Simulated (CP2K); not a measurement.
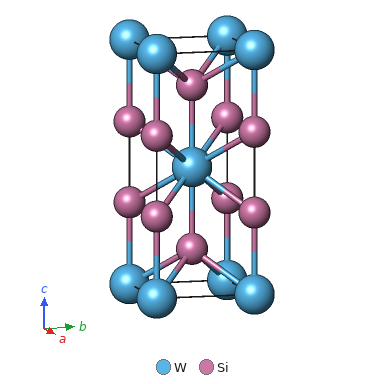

System: Si₂W, space group I4/mmm (No. 139). The picture shows the conventional cell.

Starting cell:
```
CELL_PARAMETERS angstrom
4.52671 0.00000 0.00000
2.24503 3.93077 0.00000
-3.38587 -1.96538 2.27250
ATOMIC_POSITIONS crystal
W 0.00000 0.00000 0.00000
Si 0.66530 0.66530 0.00000
Si 0.33470 0.33470 0.00000
```

Computed with CP2K 2026.2: DFT in Gaussian orbitals with a plane-wave density, no spin polarisation; energies at scaled volumes of the given cell, shape and fractions fixed, counted from the fit's minimum, third-order Birch-Murnaghan fit. Level: PBEsol.

k mesh 12×12×12; occupations Fermi–Dirac; smearing width 0.05 eV; potentials GTH PBE with UZH TZVP basis; density cutoff 6123 eV; program settings ngrids 4, basis sets W TZVP-MOLOPT-PBE-GTH-q14, basis sets Si TZVP-MOLOPT-PBE-GTH-q4, cutoff ry 450 Ry, rel cutoff ry 60 Ry.

Predict the energy and pressure against volume. The volume takes the values 12.67, 12.94, 13.21, 13.48, 13.75, 14.02, 14.29 Å³/atom.

A third-order Birch–Murnaghan fit gives V0 = 13.46 Å³/atom, B0 = 232 GPa and B′ = 4.4. The energy is 36.99 meV/atom at volume 12.67 Å³/atom and 33.29 meV/atom at 14.29 Å³/atom; the lowest computed point is at volume 13.48 Å³/atom (0.02 meV/atom), in a single well. The pressure falls from 15.90 GPa at volume 12.67 Å³/atom to −12.17 GPa at 14.29 Å³/atom, and changes sign near 13.46 Å³/atom.

| volume (Å³/atom) | energy (meV/atom) | pressure (GPa) |
| --- | --- | --- |
| 12.67 | 36.99 | 15.90 |
| 12.94 | 15.39 | 9.88 |
| 13.21 | 3.39 | 4.47 |
| 13.48 | 0.02 | −0.38 |
| 13.75 | 4.40 | −4.74 |
| 14.02 | 15.72 | −8.65 |
| 14.29 | 33.29 | −12.17 |

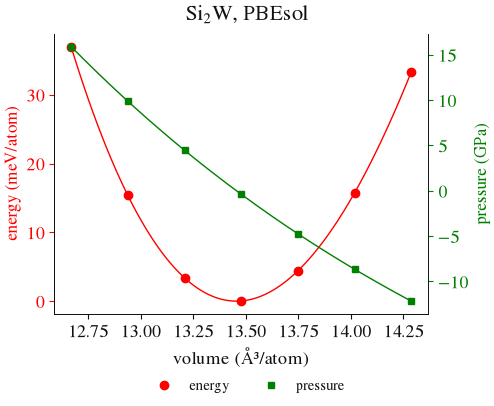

Note: shape and atomic fractions are frozen while scaling, which makes layered, chain and framework solids too stiff.

The PBEsol equation of state behind this (3 atoms in its input) took 20 min of wall time on one thread of Arm Neoverse V2. The host was shared, so the time is rough.
